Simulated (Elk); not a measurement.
**NaFeAs: which magnetic order is lowest**

Does NaFeAs prefer parallel or opposed moments, or none?

Method: PBE; all-electron APW+lo, Dirac cores, scalar-relativistic bands, in Elk 11.2.3 (patched build).

### 1. The starting structure

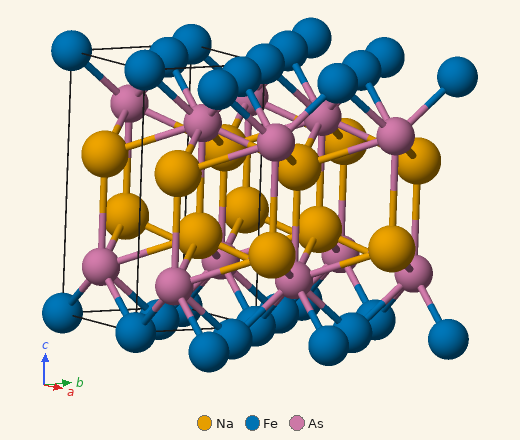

The cell as given, slightly off an axis (sodium orange, iron blue, arsenic pink). 2×2×1 cells are drawn. Some periodic images of atoms are drawn too.

The cell comes from a database of computed structures and need not be the stable phase.

### 2. Run 1 (ferro ++)

Parallel moments need no larger cell; this start tests for a ferromagnetic state only.

Moments are seeded by fields in the spheres (the last three columns under atoms), set against the wanted direction and reduced each loop.

The input, elk.in:

```
tasks
  0

xctype
  20

rgkmax
  7.0

nempty
  8

swidth
  0.003675

reducebf
  0.5

epsengy
  1e-05

maxscl
  100

lmaxi
  3

spinpol
  .true.

sppath
  './'

avec
  7.32602923959 0.00000000000 0.00000000000
  0.00000000000 7.32602923959 0.00000000000
  0.00000000000 0.00000000000 13.83688881368

atoms
  3
  'Na.in'
  2
  0.0000000000 0.5000000000 0.3571843000   0.000000 0.000000 0.000000
  0.5000000000 0.0000000000 0.6428157000   0.000000 0.000000 0.000000
  'Fe.in'
  2
  0.0000000000 0.0000000000 0.0000000000   0.000000 0.000000 -0.140000
  0.5000000000 0.5000000000 0.0000000000   0.000000 0.000000 -0.140000
  'As.in'
  2
  0.5000000000 0.0000000000 0.2137191700   0.000000 0.000000 0.000000
  0.0000000000 0.5000000000 0.7862808300   0.000000 0.000000 0.000000

ngridk
  10 10 6
```

The run is started by

```sh
> OMP_NUM_THREADS=4 elk
```

Numbers of over 12 decimals in the logs are rounded to 6 here.

Log:

```text
Warning(init1): few empty states an atom for a second variation :    8.000000000
 they are its basis, with spin, DFT+U, afieldc (12 by default), in Hartree-Fock and RDMFT; 30 and more for pressures
Warning(gndstate): core states of species 3 leak from the muffin-tin :   0.2204052754E-03

--- INFO.OUT ---
┌─────────────────────────┐
│ Elk code version 11.2.3 │
└─────────────────────────┘

All units are atomic (Hartree, Bohr, etc.)

┌─────────────────────────────────────────────────┐
│ Ground-state run starting from atomic densities │
└─────────────────────────────────────────────────┘

Lattice vectors :
   7.326029240       0.000000000       0.000000000
   0.000000000       7.326029240       0.000000000
   0.000000000       0.000000000       13.83688881

Reciprocal lattice vectors :
  0.8576522290       0.000000000       0.000000000
   0.000000000      0.8576522290       0.000000000
   0.000000000       0.000000000      0.4540894555

Unit cell volume      :    742.6355696
Brillouin zone volume :   0.3340133756

Muffin-tin inner radius fraction :   0.1000000000E-01

Nuclei treated as point charges

Species : 1 (Na)
 parameters loaded from : Na.in
 name : sodium
 nuclear charge    :   -11.00000000
 electronic charge :    11.00000000
 atomic mass :    41907.78703
 muffin-tin radius :    2.200000000
 number of radial points in muffin-tin :    793
 inner part over the whole radius :   0.9883648912E-02
 number on inner part of muffin-tin    :    551
 approximate nuclear radius :   0.5574345702E-04
 number of mesh points to nuclear radius :    238
 atomic positions (lattice), magnetic fields (Cartesian) :
  1 :   0.25000000  0.25000000  0.35718430    0.00000000  0.00000000  0.00000000
  2 :  -0.25000000 -0.25000000 -0.35718430    0.00000000  0.00000000  0.00000000

Species : 2 (Fe)
 parameters loaded from : Fe.in
 name : iron
 nuclear charge    :   -26.00000000
 electronic charge :    26.00000000
 atomic mass :    101799.2075
 muffin-tin radius :    2.328866903
 number of radial points in muffin-tin :    993
 inner part over the whole radius :   0.9984569686E-02
 number on inner part of muffin-tin    :    700
 approximate nuclear radius :   0.7160107270E-04
 number of mesh points to nuclear radius :    332
 atomic positions (lattice), magnetic fields (Cartesian) :
  1 :   0.25000000 -0.25000000  0.00000000    0.00000000  0.00000000 -0.14000000
  2 :  -0.25000000  0.25000000  0.00000000    0.00000000  0.00000000 -0.14000000

Species : 3 (As)
 parameters loaded from : As.in
 name : arsenic
 nuclear charge    :   -33.00000000
 electronic charge :    33.00000000
 atomic mass :    136573.7220
 muffin-tin radius :    2.328866903
 number of radial points in muffin-tin :    993
 inner part over the whole radius :   0.9949451325E-02
 number on inner part of muffin-tin    :    702
 approximate nuclear radius :   0.7712558785E-04
 number of mesh points to nuclear radius :    342
 atomic positions (lattice), magnetic fields (Cartesian) :
  1 :  -0.25000000 -0.25000000  0.21371917    0.00000000  0.00000000  0.00000000
  2 :   0.25000000  0.25000000 -0.21371917    0.00000000  0.00000000  0.00000000

Total number of atoms per unit cell :    6
Total muffin-tin volume :    300.8370955
 ratio of muffin-tin to unit cell volume :   0.4050938412

Spin treatment :
 spin-polarised
 global magnetic field (Cartesian) :    0.000000000       0.000000000       0.000000000
 collinear magnetisation in z-direction

Number of Bravais lattice symmetries :   16
Number of crystal symmetries         :   16
Crystal has inversion symmetry
Real symmetric eigensolver will be used

k-point grid :     10    10     6
k-point offset :    0.000000000       0.000000000       0.000000000
k-point set is reduced with full crystal symmetry group
Total number of k-points :       84

Muffin-tin radius times maximum |G+k| :    7.000000000
 using average radius
Maximum |G+k| for APW functions       :    3.062236097
Maximum (1/2)|G+k|²                   :    4.688644956
Maximum |G| for potential and density :    12.00000000
Constant for pseudocharge density :    7
 order of it for each species :   14  14  14
 order of it for pair densities of each species (exact exchange by exxq0 0: 14) :    9  10  10
Radial integration step length :    1

G-vector grid sizes :     28    28    54
Number of G-vectors :    21621

Maximum angular momentum used for
 APW functions            :    8
 outer part of muffin-tin :    6
 inner part of muffin-tin :    3

Total nuclear charge    :   -140.0000000
Total core charge       :    60.00000000
Total valence charge    :    80.00000000
Total excess charge     :    0.000000000
Total electronic charge :    140.0000000

Effective Wigner radius, rₛ :    1.081898123

Number of empty states         :     48
Total number of valence states :    178
Total number of core states    :     60

Third-order local-orbitals added for an l without core states : T
Total number of local-orbitals :    108

Exchange-correlation functional :     20     0     0
 Perdew-Burke-Ernzerhof, Phys. Rev. Lett. 77, 3865 (1996)
 gradient requirement :    1
 generalised gradient approximation (GGA)

Smearing type :    3
 Fermi-Dirac
Smearing width :   0.3675000000E-02
Effective electronic temperature (K) :    1160.473216

Mixing type :    3
 Broyden mixing, J. Phys. A: Math. Gen. 17, L317 (1984)

Kohn-Sham potential initialised from atomic data

┌──────────────────────────────┐
│ Self-consistent loop started │
└──────────────────────────────┘

┌─────────────────┐
│ Loop number : 1 │
└─────────────────┘

Energies :
 Fermi                       :     0.63641281584807E-01
 sum of occupied eigenvalues :     -4270.3713164308
 electron kinetic            :      7533.4640182840
 core electron kinetic       :      6785.7408183668
 Coulomb                     :     -14618.054346226
 Coulomb potential           :     -11368.459102739
 nuclear-nuclear             :     -853.08966517407
 electron-nuclear            :     -16185.911176028
 Hartree                     :      2420.9464949770
 Madelung                    :     -8933.8247948559
 xc potential                :     -435.16731075565
 xc effective B-field        :    -0.162118
 external B-field            :      0.000000
 exchange                    :     -302.71205642623
 correlation                 :     -6.453461
 electron entropic           :    -0.71896084163415E-02
 total energy                :     -7393.7630346989
 (external B-field energy excluded from total)

Density of states at Fermi energy :    162.5756834
 (states/Hartree/unit cell)

Estimated indirect band gap :   0.1031409452E-03
 from k-point 68 to k-point 26
Estimated direct band gap   :   0.2255643369E-02
 at k-point 70

Charges :
[...]
sum of occupied eigenvalues :     -4270.0619408123
 electron kinetic            :      7536.7371434084
 core electron kinetic       :      6787.7795671528
 Coulomb                     :     -14617.347229059
 Coulomb potential           :     -11370.323569802
 nuclear-nuclear             :     -853.08966517407
 electron-nuclear            :     -16182.611436598
 Hartree                     :      2418.3538727130
 Madelung                    :     -8932.1854441578
 xc potential                :     -436.25505296363
 xc effective B-field        :    -0.171330
 external B-field            :      0.000000
 exchange                    :     -302.61224891890
 correlation                 :     -6.451559
 electron entropic           :    -0.69859377487665E-02
 total energy                :     -7389.6808790673
 (external B-field energy excluded from total)

Density of states at Fermi energy :    157.3568664
 (states/Hartree/unit cell)

Estimated indirect band gap :   0.5688797754E-04
 from k-point 53 to k-point 24
Estimated direct band gap   :   0.1378042971E-02
 at k-point 70

Charges :
 core                        :    60.00000000
 valence                     :    80.00000000
 interstitial                :    6.910040288
 muffin-tins (core leakage)
  species : 1 (Na)
   atom 1                    :    10.02970559     ( -0.9715865579E-07)
   atom 2                    :    10.02970559     ( -0.9715865579E-07)
  species : 2 (Fe)
   atom 1                    :    25.30499978     ( -0.2240766523E-06)
   atom 2                    :    25.30499978     ( -0.2240766523E-06)
  species : 3 (As)
   atom 1                    :    31.21027449     (  0.2249643432E-03)
   atom 2                    :    31.21027449     (  0.2249643432E-03)
 total in muffin-tins        :    133.0899597
 total calculated charge     :    139.9992140
 total charge                :    140.0000000
 error                       :   0.7860290015E-03

Moments :
 interstitial                :  -0.1920039377E-01
 muffin-tins
  species : 1 (Na)
   atom 1                    :   0.3122586977E-03
   atom 2                    :   0.3122586977E-03
  species : 2 (Fe)
   atom 1                    :    2.087982021
   atom 2                    :    2.087982021
  species : 3 (As)
   atom 1                    :  -0.6940117355E-01
   atom 2                    :  -0.6940117355E-01
 total in muffin-tins        :    4.037786213
 total moment                :    4.018585819

RMS change in Kohn-Sham potential (target) :    3.932069819     (  0.1000000000E-05)
Absolute change in total energy (target)   :    4.082155632     (  0.1000000000E-04)

[... loops 3 to 21 left out ...]

┌──────────────────┐
│ Loop number : 22 │
└──────────────────┘

Energies :
 Fermi                       :     0.180801
 sum of occupied eigenvalues :     -4257.1453473406
 electron kinetic            :      7528.8855317115
 core electron kinetic       :      6785.4954715884
 Coulomb                     :     -14613.163398252
 Coulomb potential           :     -11385.418072306
 nuclear-nuclear             :     -853.08966517407
 electron-nuclear            :     -16158.953535240
 Hartree                     :      2398.8798021620
 Madelung                    :     -8920.4543620996
 xc potential                :     -400.41552771321
 xc effective B-field        :    -0.197278
 external B-field            :      0.000000
 exchange                    :     -301.98842010405
 correlation                 :     -6.440462
 electron entropic           :    -0.53089498832962E-02
 total energy                :     -7392.7120574994
 (external B-field energy excluded from total)

Density of states at Fermi energy :    119.7599411
 (states/Hartree/unit cell)

Estimated indirect band gap :   0.5835480439E-03
 from k-point 4 to k-point 34
Estimated direct band gap   :   0.1253481075E-02
 at k-point 68

Charges :
 core                        :    60.00000000
 valence                     :    80.00000000
 interstitial                :    7.465421823
 muffin-tins (core leakage)
  species : 1 (Na)
   atom 1                    :    10.07947052     ( -0.9715865312E-07)
   atom 2                    :    10.07947052     ( -0.9715865312E-07)
  species : 2 (Fe)
   atom 1                    :    24.82293111     ( -0.2240765191E-06)
   atom 2                    :    24.82293111     ( -0.2240765191E-06)
  species : 3 (As)
   atom 1                    :    31.36488746     (  0.2204052585E-03)
   atom 2                    :    31.36488746     (  0.2204052585E-03)
 total in muffin-tins        :    132.5345782
 total calculated charge     :    139.9992220
 total charge                :    140.0000000
 error                       :   0.7779741108E-03

Moments :
 interstitial                :   0.9320942900E-01
 muffin-tins
  species : 1 (Na)
   atom 1                    :   0.4922173547E-02
   atom 2                    :   0.4922173547E-02
  species : 2 (Fe)
   atom 1                    :    2.194518591
   atom 2                    :    2.194518591
  species : 3 (As)
   atom 1                    :  -0.7368342308E-01
   atom 2                    :  -0.7368342308E-01
 total in muffin-tins        :    4.251514682
 total moment                :    4.344724111

RMS change in Kohn-Sham potential (target) :   0.3460174110E-06 (  0.1000000000E-05)
Absolute change in total energy (target)   :   0.1406012416E-05 (  0.1000000000E-04)

Convergence targets achieved

┌──────────────────┐
│ Loop number : 23 │
└──────────────────┘

Energies :
 Fermi                       :     0.180801
 sum of occupied eigenvalues :     -4257.1453489059
 electron kinetic            :      7528.8855470303
 core electron kinetic       :      6785.4954744892
 Coulomb                     :     -14613.163409797
 Coulomb potential           :     -11385.418071126
 nuclear-nuclear             :     -853.08966517407
 electron-nuclear            :     -16158.953559361
 Hartree                     :      2398.8798147381
 Madelung                    :     -8920.4543742338
 xc potential                :     -400.41554510531
 xc effective B-field        :    -0.197279
 external B-field            :      0.000000
 exchange                    :     -301.98842159951
 correlation                 :     -6.440462
 electron entropic           :    -0.53089544687140E-02
 total energy                :     -7392.7120551678
 (external B-field energy excluded from total)

Density of states at Fermi energy :    119.7599154
 (states/Hartree/unit cell)

Estimated indirect band gap :   0.5834755461E-03
 from k-point 4 to k-point 34
Estimated direct band gap   :   0.1254129360E-02
 at k-point 68

Charges :
 core                        :    60.00000000
 valence                     :    80.00000000
 interstitial                :    7.465421871
 muffin-tins (core leakage)
  species : 1 (Na)
   atom 1                    :    10.07947054     ( -0.9715865446E-07)
   atom 2                    :    10.07947054     ( -0.9715865446E-07)
  species : 2 (Fe)
   atom 1                    :    24.82293111     ( -0.2240767092E-06)
   atom 2                    :    24.82293111     ( -0.2240767092E-06)
  species : 3 (As)
   atom 1                    :    31.36488741     (  0.2204052754E-03)
   atom 2                    :    31.36488741     (  0.2204052754E-03)
 total in muffin-tins        :    132.5345781
 total calculated charge     :    139.9992220
 total charge                :    140.0000000
 error                       :   0.7779728670E-03

Moments :
 interstitial                :   0.9321211431E-01
 muffin-tins
  species : 1 (Na)
   atom 1                    :   0.4922199562E-02
   atom 2                    :   0.4922199562E-02
  species : 2 (Fe)
   atom 1                    :    2.194527122
   atom 2                    :    2.194527122
  species : 3 (As)
   atom 1                    :  -0.7368277275E-01
   atom 2                    :  -0.7368277275E-01
 total in muffin-tins        :    4.251533097
 total moment                :    4.344745212

┌──────────────────────────────┐
│ Self-consistent loop stopped │
└──────────────────────────────┘

Warning : core states of species 3 leak from the muffin-tin :   0.2204052754E-03

Wrote STATE.OUT
```

It took 13 min on 4 threads of Arm Neoverse V1, shared host; peak memory 0.58 GiB; 52 min of CPU time.

Spin moment in the muffin-tin sphere by atom:

```tsv
atom	spin moment in the muffin-tin sphere (μB)
Na1	0.00
Na2	0.00
Fe3	2.19
Fe4	2.19
As5	-0.07
As6	-0.07
```

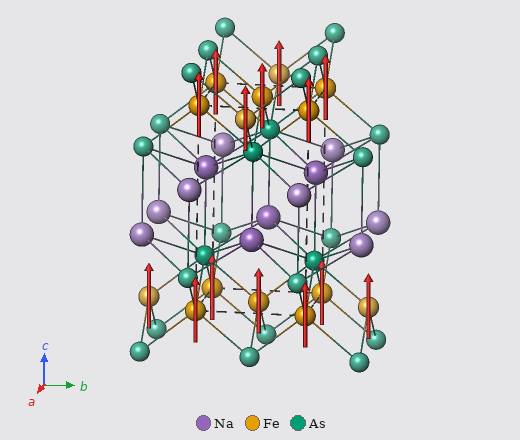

Spin moment in the muffin-tin sphere as arrows, the longest 2.19 μB. Up and down stand for the sign. Arrows give size and sign along the axis of quantisation, drawn up and down the page. Some periodic images of atoms are drawn too.

This step gave:

| Item | Value |
| --- | --- |
| density of states at the Fermi level | 4.401 states/eV/cell |
| moment between the spheres | 0.09321 μB |
| magnetization | 4.345 μB |
| final state | ferromagnetic |

After 23 cycles the largest moment stands at 2.19 μB.

(Continued in part 2 of 2.)

[Logs and program files are shortened in this print: banners, set-up blocks, solver, clock and traceback lines can be left out without a mark of their own.]

[Logs are printed without paths, hosts, clocks, repeated set-up lines and the standing remarks that a program may print on its own settings, such as how far it seeks lower states.]

[Hosts, paths, dates, database ids (printed as entryN), source tags and the programs' standing remarks are cut or masked in the printed files.]

[Where a cell is said to come from a database of computed structures, the database is the Materials Project.]
